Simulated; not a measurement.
# Bands of CaH₂O₂ along high-symmetry lines by LDA and HSE06

Portlandite (CaH₂O₂) (space group P3̄m1, No. 164), a = 3.589 Å and c = 4.911 Å. The same cell and path were run with LDA and HSE06. Each set has its zero at its own valence-band top.

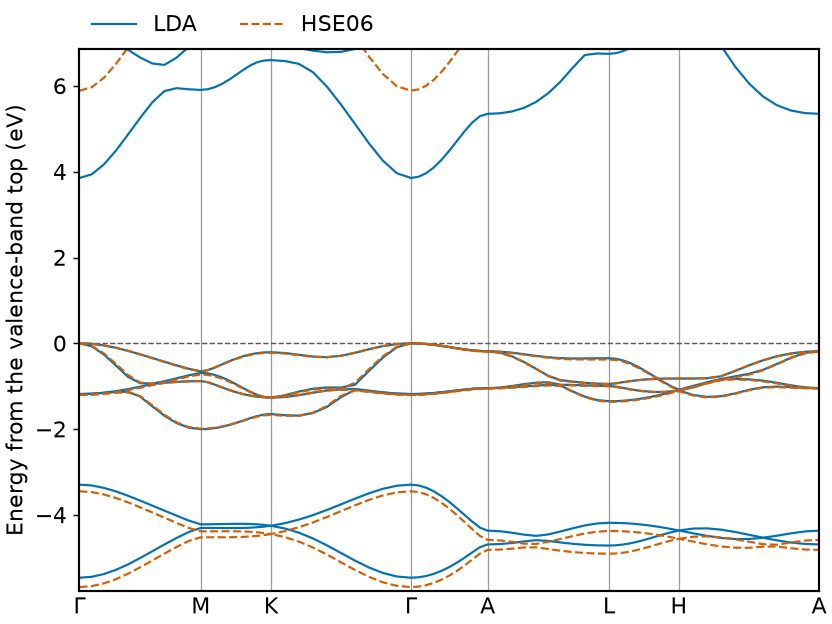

| functional | gap on the path (eV) | smallest vertical gap (eV) | valence top | conduction bottom |
| --- | --- | --- | --- | --- |
| LDA | 3.85 | 3.85 | Γ | Γ |
| HSE06 | 5.89 | 5.89 | Γ | Γ |

HSE06 gives the widest gap on this path, 5.89 eV, and LDA the narrowest, 3.85 eV: 2.04 eV apart. Both band edges stay at the same points.

Unless a measurement is named, the values are calculated.

Wall times of the underlying runs (SCF and bands, CaH2O2, 5 atoms, k-mesh 6×6×4, cutoff 420 eV), all on 8 threads of Arm Neoverse V2, shared host:

| level | wall time |
| --- | --- |
| LDA | 1.3 s |
| HSE06 | 72 s |
